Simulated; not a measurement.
# Ca_B in BP: formation energy and charge states

Ca on a B site (Ca_B) in BP (F4̄3m), in a supercell of 54 atoms, by r²SCAN. Formation energies are given with chemical potentials of the pure elements. For B that is the B-rich limit. Other conditions shift all charge states alike, by an amount that depends on the compounds of Ca too. The solid line is the lowest formation energy, dotted lines continue each charge state, and the slope is the charge.

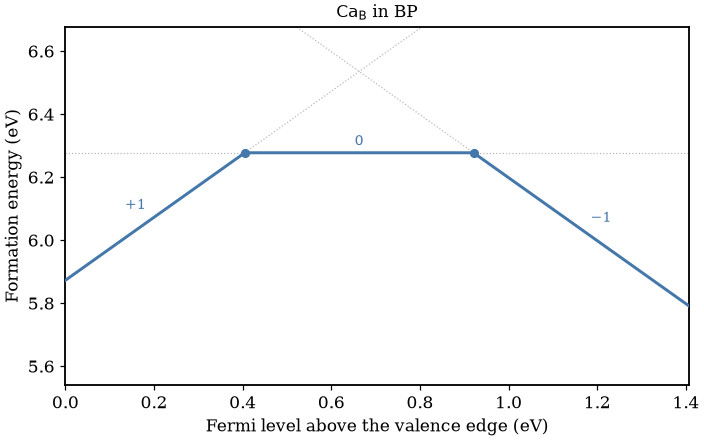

## Questions

1. Which charge state is the lowest with the Fermi level 1.1 eV above the valence edge, and what does the defect cost there?
2. Where is the level ε(0/−1)?
3. Does it act as a donor or an acceptor when the Fermi level is in the middle of the gap?

## Answers

1. −1, at 6.10 eV.
2. 0.92 eV above the valence edge, which is 0.49 eV below the conduction edge.
3. Neither: it is neutral there.

Charge states from +1 to −1 were run. Charged states carry corrections for the periodic images and the potential's zero, of up to 0.42 eV. The gap is 1.41 eV in r²SCAN, as a rule still less than the measured one. The chemical potential of Ca is that of the pure element; where a compound with the host's elements holds it more firmly, the true limit is lower, which raises all these energies alike and leaves the levels alone.

Values given without a source come from calculations.

Wall times in the study that this comes from, which may hold more runs than are used here, all on 4 threads of Arm Neoverse V1, shared host:

| run | level | formula | atoms | charge | k-mesh | cutoff | runs | wall time |
| --- | --- | --- | --- | --- | --- | --- | --- | --- |
| relaxation of atoms | r2SCAN | CaB26P27 | 54 | -1 | 2×2×2 | 500 eV | 1 | 4.7 min |
| relaxation of atoms | r2SCAN, spin-polarised | CaB26P27 | 54 | 0 | 2×2×2 | 500 eV | 1 | 15 min |
| relaxation of atoms | r2SCAN | CaB26P27 | 54 | +1 | 2×2×2 | 500 eV | 1 | 8.6 min |
| relaxation of atoms | r2SCAN, spin-polarised | CaB26P27 | 54 | +1 | 2×2×2 | 500 eV | 1 | 15 min |
| relaxation of atoms | r2SCAN, spin-polarised | CaB26P27 | 54 | -1 | 2×2×2 | 500 eV | 1 | 14 min |
| relaxation of atoms | r2SCAN | BP | 2 | 0 | 6×6×6 | 500 eV | 1 | 1.2 s |
| SCF, from a saved state | r2SCAN | CaB26P27 | 54 | -1 | 2×2×2 | 500 eV | 1 | 29 s |
| SCF, from a saved state | r2SCAN, spin-polarised | CaB26P27 | 54 | 0 | 2×2×2 | 500 eV | 4 | 1.7 to 2.5 min each |
| SCF and fields at the nuclei, from a saved state | r2SCAN, spin-polarised | CaB26P27 | 54 | 0 | 2×2×2 | 500 eV | 1 | 60 s |
| SCF, from a saved state | r2SCAN | CaB26P27 | 54 | +1 | 2×2×2 | 500 eV | 1 | 30 s |
| SCF and fields at the nuclei, from a saved state | r2SCAN, spin-polarised | CaB26P27 | 54 | +1 | 2×2×2 | 500 eV | 1 | 66 s |
| SCF and fields at the nuclei, from a saved state | r2SCAN, spin-polarised | CaB26P27 | 54 | -1 | 2×2×2 | 500 eV | 1 | 60 s |
| SCF and bands | r2SCAN | BP | 2 | 0 | 6×6×6 | 500 eV | 1 | 2 s |
| place-levels (post-processing) | r2SCAN | CaB26P27 | 54 | 0 | – | – | 1 | 0.57 s |

Each time is that of one step. Some steps read the files of earlier runs, which need not all be listed here.
